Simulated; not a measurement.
# LiF (Fm-3m):Sr_Li, thermodynamic levels from a 54-atom cell

Wanted: the transition levels of a substitutional impurity in LiF (Fm-3m), from a cell of 54 host atoms with 1 Li taken out and 1 Sr put in.

Main program and level: unnamed code; place-levels on PBEsol runs: charge-transition levels and formation energies with image-charge correction and potential alignment at the atomic sites; PAW set soft_1.

## (1) Starting point

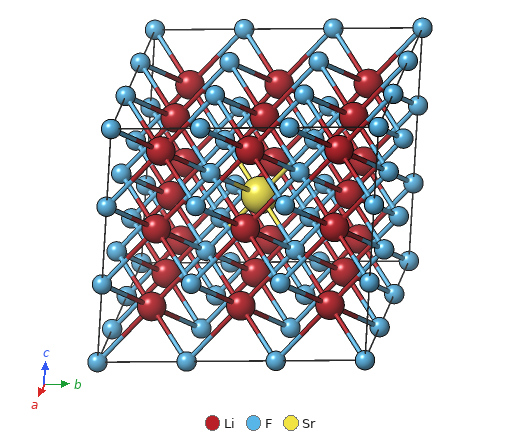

Start, viewed from a free direction; lithium red, fluorine blue, strontium yellow. Bonds to atoms that aren't drawn are left out. Some periodic images of atoms are drawn too.

The cell holds 54 atoms: 26 Li, 27 F and 1 Sr. Its edges and angles: a = 8.499 Å, b = 8.499 Å, c = 8.499 Å, α = 60.0°, β = 60.0°, γ = 60.0°. It derives from LiF (space group Fm-3m). Nearest the centre at fractional (0.667, 0.667, 0.333): Sr51 at 0.00 Å, F28 at 2.00 Å, F34 at 2.00 Å, F32 at 2.00 Å, F44 at 2.00 Å, F46 at 2.00 Å, F50 at 2.00 Å, Li13 at 2.83 Å.

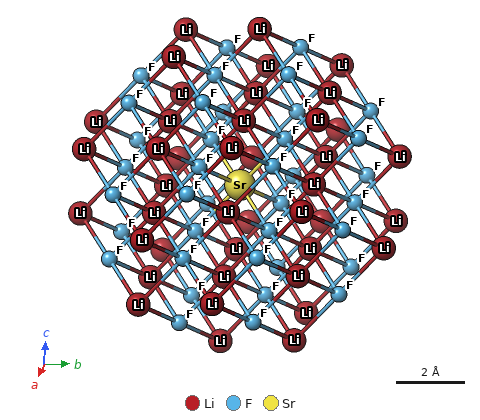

The atoms within 5 Å of the centre.

As a file:

```xyz
54
Lattice="0.0000 6.0099 6.0099 6.0099 0.0000 6.0099 6.0099 6.0099 0.0000" Properties=species:S:1:pos:R:3 pbc="T T T"
Li    0.0000    0.0000    0.0000
F     2.0033    2.0033    2.0033
Li    2.0033    2.0033    0.0000
F     4.0066    4.0066    2.0033
Li    4.0066    4.0066    0.0000
F     6.0099    6.0099    2.0033
Li    2.0033    0.0000    2.0033
F     4.0066    2.0033    4.0066
Li    4.0066    2.0033    2.0033
F     6.0099    4.0066    4.0066
Li    6.0099    4.0066    2.0033
F     8.0132    6.0099    4.0066
Li    4.0066    0.0000    4.0066
F     6.0099    2.0033    6.0099
Li    6.0099    2.0033    4.0066
F     8.0132    4.0066    6.0099
Li    8.0132    4.0066    4.0066
F    10.0165    6.0099    6.0099
Li    0.0000    2.0033    2.0033
F     2.0033    4.0066    4.0066
Li    2.0033    4.0066    2.0033
F     4.0066    6.0099    4.0066
Li    4.0066    6.0099    2.0033
F     6.0099    8.0132    4.0066
Li    2.0033    2.0033    4.0066
F     4.0066    4.0066    6.0099
Li    4.0066    4.0066    4.0066
F     6.0099    6.0099    6.0099
Li    6.0099    6.0099    4.0066
F     8.0132    8.0132    6.0099
Li    4.0066    2.0033    6.0099
F     6.0099    4.0066    8.0132
Li    6.0099    4.0066    6.0099
F     8.0132    6.0099    8.0132
Li    8.0132    6.0099    6.0099
F    10.0165    8.0132    8.0132
Li    0.0000    4.0066    4.0066
F     2.0033    6.0099    6.0099
Li    2.0033    6.0099    4.0066
F     4.0066    8.0132    6.0099
Li    4.0066    8.0132    4.0066
F     6.0099   10.0165    6.0099
Li    2.0033    4.0066    6.0099
F     4.0066    6.0099    8.0132
Li    4.0066    6.0099    6.0099
F     6.0099    8.0132    8.0132
Li    6.0099    8.0132    6.0099
F     8.0132   10.0165    8.0132
Li    4.0066    4.0066    8.0132
F     6.0099    6.0099   10.0165
Sr    6.0099    6.0099    8.0132
F     8.0132    8.0132   10.0165
Li    8.0132    8.0132    8.0132
F    10.0165   10.0165   10.0165
```

The host's dielectric constants go in as inputs: 2.09 for the electrons alone, 9.46 with the ions, from a response run on this crystal (DFPT, PBEsol) at that run's own cell.

The cell's shortest repeat is 8.5 Å.

## (2) Charge states

A transition level is the Fermi level at which two charge states cost the same, so each charge needs its own total energy, at its own relaxed structure.

Each atom starts 0.05 Å or so off its site in a random direction: a symmetric start keeps its symmetry, and would miss off-centre moves and Jahn–Teller distortions. Forces are taken at one point at (¼, ¼, ¼). The cell holds 1 electron more than the neutral one, with a uniform background that keeps it neutral on the whole.

The sampling was tested on the host first: at the k-points planned (1x1x1 shifted 0.25 0.25 0.25) its energy lies 0.006 eV an atom from the dense-mesh value, under the bound of 0.02 eV set for this test; that bounds the host's error, not the defect's.

One state's input; the others differ in charge, spin, start and seed, and in occupations where the table says so.

qm1.relax/input.yaml

```yaml
crystal:
  lattice:
    - [0.0, 2.00329385, 2.00329385]
    - [2.00329385, 0.0, 2.00329385]
    - [2.00329385, 2.00329385, 0.0]
  atoms:
    - { symbol: Li, position: [0.0, 0.0, 0.0] }
    - { symbol: F, position: [0.5, 0.5, 0.5] }
  supercell: [3, 3, 3]
  defects: [{ substitution: { at: 50, symbol: Sr } }]
total_charge: -1
basis:
  ecutwfc: 420
  xc_grid: 2
hamiltonian:
  xc: pbesol
  pseudopotentials: { kind: paw, paw: { folder: soft_1 }, xc_functional: pbe }
kpoints:
  mp_grid: { grid: [1, 1, 1], shift: [0.25, 0.25, 0.25] }
scf:
  occupations: { method: fixed }
  max_iter: 100
output:
  forces: true
  charged_corrections: { epsilon: 2.09, static_epsilon: 9.46 }
relax:
  f_tol: 0.02
  max_steps: 80
  random_displacement: { amplitude: 0.05, seed: 3423 }
checkpoint:
  write: "../qm1.relax.run"
  compress: false
  write_wavefunctions: true
  write_every: 100000
```

Run with:

```bash
$ dft run input.yaml --threads 4 --pin off --max-ram 7536MiB --backend cpu --events-out ev --progress --plain --runs-dir out
```

Defect states can disperse in a cell of this size, so the energy is taken again at a 2×2×2 shifted mesh, on the relaxed structure.

The run of this state that the levels use, under PBEsol:

qm1.point/input.yaml

```yaml
crystal:
  checkpoint: "../qm1.relax.run"
  host: checkpoint
total_charge: -1
basis:
  ecutwfc: 420
  xc_grid: 2
hamiltonian:
  xc: pbesol
  pseudopotentials: { kind: paw, paw: { folder: soft_1 }, xc_functional: pbe }
kpoints:
  mp_grid: { grid: [2, 2, 2], shift: [0.5, 0.5, 0.5] }
scf:
  occupations: { method: fermi_dirac, width: 0.01 }
  max_iter: 100
output:
  forces: true
  eigenvalues: true
  charged_corrections:
    epsilon: 2.09
    static_epsilon: 9.46
    defect_position: [0.666667, 0.666667, 0.333333]
  eigenstates: { localisation: true }
  populations: true
  band_densities: [{ bands: [v1, v1] }, { bands: [c1, c1] }]
  write_density: true
  write_potential: true
  volumetric_format: npy
checkpoint:
  read: "../qm1.relax.run"
  write: "../qm1.point.run"
  compress: false
  write_wavefunctions: false
  write_every: 100000
```

Relaxations under PBEsol at one point at (¼, ¼, ¼); times on 4 threads of Arm Neoverse V1, shared host:

```tsv
charge	moment (μB)	occupations	outcome	steps	largest displacement against the far atoms (Å)	time
−1	0	fixed	converged	11	0.44	38 s
0	1	fixed	converged	23	0.40	2.9 min
+1	0	fixed	converged	5	0.23	19 s
```

Single points under PBEsol at a 2×2×2 shifted mesh; times on 4 threads of Arm Neoverse V1, shared host:

```tsv
charge	moment (μB)	occupations	outcome	time
−1	0	fermi-dirac	converged	28 s
0	1	fermi-dirac	converged	60 s
+1	0	fermi-dirac	converged	30 s
```

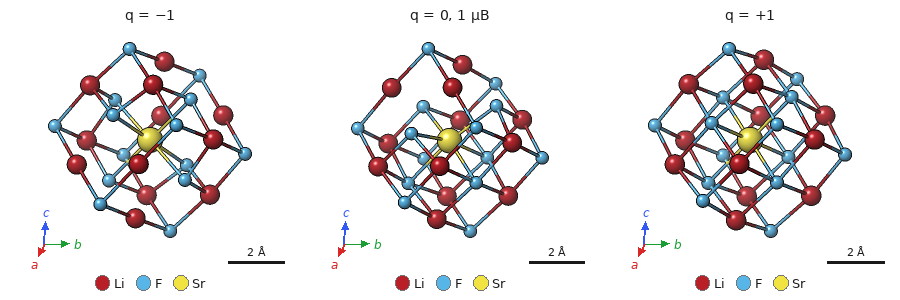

The structures near the centre after relaxation with PBEsol, by charge.

Distances (Å) from Sr51 to the nearest atoms after relaxation with PBEsol:

```tsv
charge	moment (μB)	1.	2.	3.	4.	5.	6.
−1	0	F 2.30	F 2.30	F 2.30	F 2.30	F 2.30	F 2.31
0	1	F 2.25	F 2.25	F 2.26	F 2.30	F 2.30	F 2.30
+1	0	F 2.24	F 2.24	F 2.24	F 2.24	F 2.24	F 2.24
```

## (3) Levels against the band edges, PBEsol

A charged cell interacts with its images and the background, and its potential has another zero than the host's. place-levels removes the first by a point-charge model, screened by the static dielectric constant since the ions have relaxed around the charge, and the second by comparing potentials at atoms far from the defect.

The host is a run of the defect-free crystal in the same cutoffs, grids and k-points, so that basis and sampling errors cancel in part in the differences. The host is run in a cell of 2 atoms on a matching mesh. Its band edges are searched through the zone by a band path, so the gap is smaller than, or equal to, that on the mesh. Chemical potentials are energies per atom of Li (bcc) and Sr (fcc), run with the same functional and cutoff.

levels.point.yaml

```yaml
host:
  run: host.point.run
states: [qm1.point.run, q0_M1.point.run, qp1.point.run]
geometry_from:
  qm1.point.run: qm1.relax.run
  q0_M1.point.run: q0_M1.relax.run
  qp1.point.run: qp1.relax.run
chemical_potentials:
  Li:
    energy: -202.997011
    dataset: <sha256 of the dataset>
  Sr:
    energy: -3492.234176
    dataset: "<sha256 of the dataset>"
epsilon: 2.09
static_epsilon: 9.46
vertical:
  - { from: qm1.point.run, to: qm1.point_neutral.run }
  - { from: qp1.point.run, to: qp1.point_neutral.run }
```

Run with:

```bash
$ dft place-levels levels.point.yaml -- --threads 4 --pin off --max-ram 7536MiB
```

Numbers of over 12 decimals in the logs are rounded to 6 here.

What it wrote:

```text
[... repeated set-up lines and file paths are left out, and long positions are rounded to six places ...]
(+1/0) 8.566 eV above the valence edge, 0.492 eV under the conduction edge
(0/-1) 9.218 eV above the valence edge, in the conduction band
formation energy of charge +1: -3.094 eV with the Fermi level at the valence edge
formation energy of charge 0: +5.472 eV with the Fermi level at the valence edge
formation energy of charge -1: +14.690 eV with the Fermi level at the valence edge
vertical -1 to 0: no energy, since no alignment is typed
  the change from vertical[0].from (qm1.point.run) to vertical[0].to (qm1.point_neutral.run): by its potential at epsilon 2.09 it stands at 0.652 0.669 0.334, with an rms radius of about 3.5 Å (3.2 1.1 1.1 Å across the planes of the cell's vectors); [...]
vertical +1 to 0: no energy, since no alignment is typed
  the change from vertical[1].from (qp1.point.run) to vertical[1].to (qp1.point_neutral.run): by its potential at epsilon 2.09 it stands at 0.666 0.666 0.335, with an rms radius of about 3.0 Å (1.7 1.7 1.7 Å across the planes of the cell's vectors); [...]
  edges by pbesol, gap 9.057 eV; the host is sampled to repeats of 17.00 Å
  the defect's cells are sampled to repeats of 17.00 Å, like sampling
  charge +1: -30470.4814 eV with its correction of +0.925 eV, at epsilon 9.46, aligned at sites: +0.6351 eV, mean over 21 atomic sites at or beyond 4.25 Å from the defect at [0.6667, 0.6667, 0.3333], with -0.000000 for the charge's moments and without [...]
  charge 0: +0.000 eV for its dipole among its images, +0.000 omitted
  charge -1: -30450.7045 eV with its correction of -0.270 eV, at epsilon 9.46, aligned at sites: +0.5603 eV, mean over 21 atomic sites at or beyond 4.25 Å from the defect at [0.6667, 0.6667, 0.3333], with +0.000000 for the charge's moments and without [...]
  of states[2] (qp1.point.run): it parts from the run at its places by a charge that spreads by about 1.7 Å along one vector (1.2 Å or more is wide), by its potential at epsilon 2.09, taken for that of held ions (one typed too small widens it), where the cell [...]
  of states[1] (q0_M1.point.run): its alignment with the host at atomic sites is doubtful: the cell is too small to show whether the defect's potential has decayed: take a larger one
  of states[0] (qm1.point.run): it parts from the run at its places by a charge that spreads by about 3.2 Å along one vector (1.2 Å or more is wide), by its potential at epsilon 2.09, taken for that of held ions (one typed too small widens it), where the cell [...]
  of vertical[0].from (qm1.point.run): it parts from the run at its places by a charge that spreads by about 3.2 Å along one vector (1.2 Å or more is wide), by its potential at epsilon 2.09, taken for that of held ions (one typed too small widens it), where [...]
  of vertical[1].from (qp1.point.run): it parts from the run at its places by a charge that spreads by about 1.7 Å along one vector (1.2 Å or more is wide), by its potential at epsilon 2.09, taken for that of held ions (one typed too small widens it), where [...]
  of vertical[1].to (qp1.point_neutral.run): its moments are held at its close (magnetization.spin_locking), by a field of 0.126 eV a Bohr magneton, and its energy and levels are of the state that this holds: a run that lets them go can end lower
```

Run time: 0.3 s. Hardware: 4 threads of Arm Neoverse V1, shared host.

Levels between the charges placed, in eV above the valence top:

```tsv
	gap (eV)	(+1/0)	(0/−1)
PBEsol	9.06	8.57	9.22
```

Corrections by state:

```tsv
charge	moment (μB)	image terms and alignment (eV)	band filling (eV)	ε used	over the lowest of its charge, as the program ranks them, band filling apart (eV)
+1	0.0	0.925	-	9.46	0.000
0	1.0	0.000	-	-	0.000
−1	0.0	-0.270	-	9.46	0.000
```

The charged structures listed were also run neutral, and place-levels reads from each pair, by the potential or the spins, how wide the charge is by which they differ; that can be the carrier of either run.

```tsv
charge	rms radius (Å)	spread where it is widest against the cell (Å)	wide from (Å)	reading
+1	3.0	1.71	1.20	wide
−1	3.5	3.16	1.20	wide
```

The neutral runs of these pairs need not share the spin of the lowest neutral state, and very wide values only mean spread over the cell.

From the program's caveats on the states, each cut to its opening words:

- charge +1: it parts from the run at its places by a charge that spreads by about 1.7 Å along one vector (1.2 Å or more is wide), by its potential at epsilon 2.09, taken [...]
- charge +1, 0 (1 μB), −1: its alignment with the host at atomic sites is doubtful: the cell is too small to show whether the defect's potential has decayed: take a larger one
- charge −1: it parts from the run at its places by a charge that spreads by about 3.2 Å along one vector (1.2 Å or more is wide), by its potential at epsilon 2.09, taken [...]

The host's formation energy from the elements is -2.957 eV per atom; it sets how far the chemical potentials can move.

Limit set by the element alone; other compounds of these elements are not counted. Chemical potentials from the elements' reference states: F 0.00 eV, Li -5.91 eV, Sr 0.00 eV. Formation energies (F-rich), with the Fermi level at the valence top and at the conduction bottom (gap 9.06 eV):

```tsv
charge	at valence top (eV)	at conduction bottom (eV)	correction included (eV)
+1	-9.01	0.05	0.93
0	-0.44	-0.44	0.00
−1	8.78	-0.28	-0.27
```

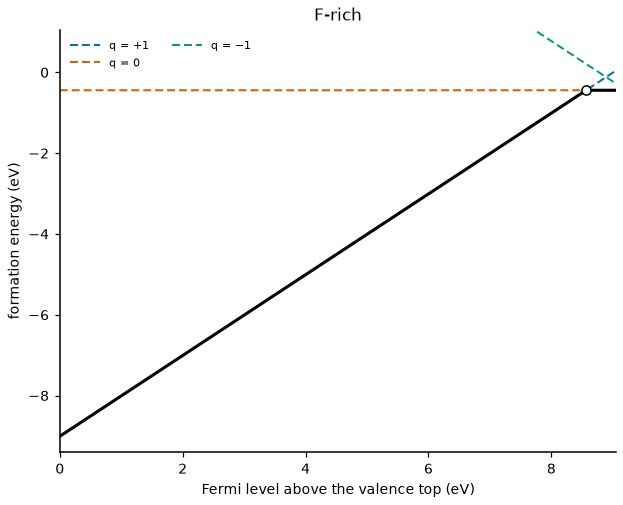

Formation energy against Fermi level; the thick line follows the lowest charge state and circles mark the transition levels.

Limit set by the element alone; other compounds of these elements are not counted. Chemical potentials from the elements' reference states: Li 0.00 eV, F -5.91 eV, Sr 0.00 eV. Formation energies (Li-rich), with the Fermi level at the valence top and at the conduction bottom (gap 9.06 eV):

```tsv
charge	at valence top (eV)	at conduction bottom (eV)	correction included (eV)
+1	-3.09	5.96	0.93
0	5.47	5.47	0.00
−1	14.69	5.63	-0.27
```

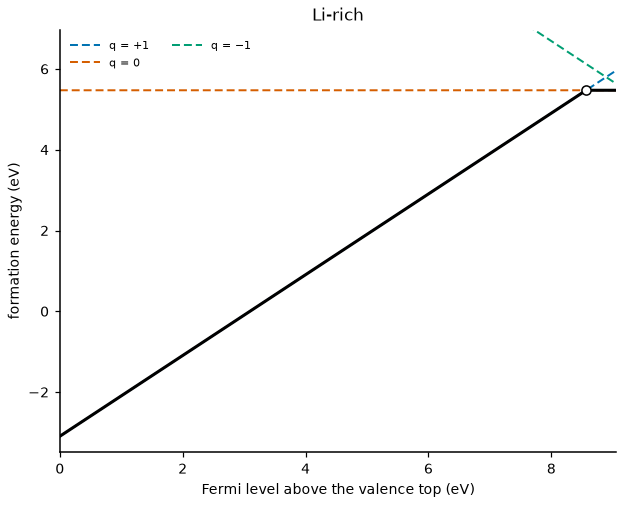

Formation energy against Fermi level; the thick line follows the lowest charge state and circles mark the transition levels.

Charge transition levels, in eV, zero at the valence-band top of the host:

```tsv
	conduction bottom	valence top
Sr_Li	9.06	0.00
```

```tsv
	level	energy (eV)
Sr_Li	(+1/0)	8.57
Sr_Li	(0/−1)	9.22
```

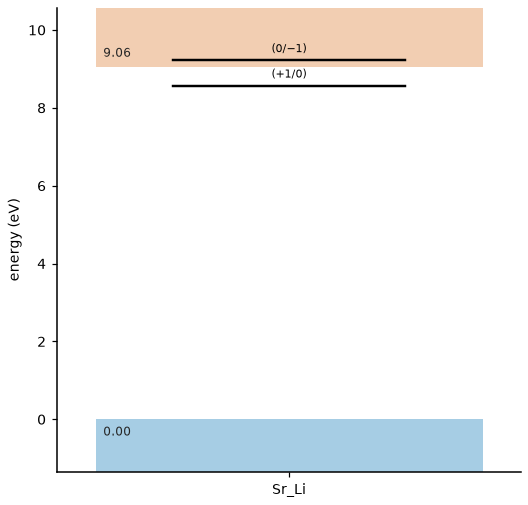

Charge transition levels. Shaded: valence and conduction bands.

## (4) The same at the relaxations' own k-points

The relaxations' own energies give the levels at their sampling, for comparison.

levels.relax_mesh.yaml

```yaml
host:
  run: host.relax.run
states: [qm1.relax.run, q0_M1.relax.run, qp1.relax.run]
chemical_potentials:
  Li:
    energy: -202.997011
    dataset: <sha256 of the dataset>
  Sr:
    energy: -3492.234176
    dataset: "<sha256 of the dataset>"
```

Run with:

```bash
$ dft place-levels levels.relax_mesh.yaml -- --threads 4 --pin off --max-ram 7536MiB
```

What it wrote:

```text
(+1/0) 8.463 eV above the valence edge, 0.586 eV under the conduction edge
(0/-1) 8.985 eV above the valence edge, 0.064 eV under the conduction edge
formation energy of charge +1: -3.110 eV with the Fermi level at the valence edge
formation energy of charge 0: +5.353 eV with the Fermi level at the valence edge
formation energy of charge -1: +14.338 eV with the Fermi level at the valence edge
  edges by pbesol, gap 9.049 eV; the host is sampled to repeats of 8.50 Å
[... the lines on each state left out ...]
```

The job ended after 0.1 s (4 threads).

Levels between neighbouring charges, in eV above the valence top:

```tsv
	gap (eV)	(+1/0)	(0/−1)
one point at (¼, ¼, ¼)	9.05	8.46	8.98
a 2×2×2 shifted mesh	9.06	8.57	9.22
```

Going from one point at (¼, ¼, ¼) to a 2×2×2 shifted mesh moves the levels that carry no band-filling term by up to 0.23 eV and formation energies against the elements by up to 0.35 eV.

## (5) What came out

- gap of the host: 9.06 eV (PBEsol)
- level (plus 1/0): 8.57 eV above the valence top
- level (0/minus 1): 9.22 eV above the valence top, past the conduction bottom
- lowest of the charges placed, just above the valence top (0.02 eV): +1
- lowest of the charges placed, just below the conduction bottom (0.02 eV): 0
- lowest formation energy at mid-gap of the charges run, F-rich: -4.48 eV
- lowest formation energy at mid-gap of the charges run, Li-rich: 1.44 eV

Of the charges placed (−1, 0 and +1), the lowest changes at 8.57 eV (+1/0) above the valence top, in a gap of 9.06 eV. (+1/0) lies nearer to a band edge than the share of the finite-size correction in it (0.93 eV), and that correction holds for a localised charge alone. Charges above +1 were not placed, so these runs say nothing of levels that involve them. States placed: +1 at 0 μB; 0 at 1 μB; −1 at 0 μB. Other spin states or structures, where not listed, weren't placed. Sr is taken at its element; compounds, which aren't counted here, bound the chemical potentials and would shift these formation energies. The lowest formation energy (F-rich) is negative across the gap, so the defect would form by itself: these chemical potentials lie beyond what competing compounds allow, or the host is unstable against it. Going from one point at (¼, ¼, ¼) to a 2×2×2 shifted mesh moves the levels that carry no band-filling term by up to 0.23 eV and formation energies against the elements by up to 0.35 eV. The program doubts the alignment of potentials for at least one state, a sign that the cell is small. Keep in mind: the images are only 8.5 Å apart; PBEsol makes the gap too small and tends to spread out bound carriers; where a gas molecule sets a chemical potential or the host's formation energy, its binding is uncorrected; force components of up to 0.10 eV/Å remain in a run at the final settings.

[Logs are printed without paths, hosts, clocks, repeated set-up lines and the standing remarks that a program may print on its own settings, such as how far it seeks lower states.]

[Hosts, paths, dates, database ids (printed as entryN), source tags and the programs' standing remarks are cut or masked in the printed files.]

[Where a table of states has a column of steps, it counts the stored structures, which are thinned; the runs took as many ionic steps or more.]

[A defect's name tells the site on which it was built; relaxed atoms can leave that site.]

[For some hosts the program warned that the k-mesh of the response run may be too coarse for force constants and the static dielectric constant; such warnings are not shown here.]
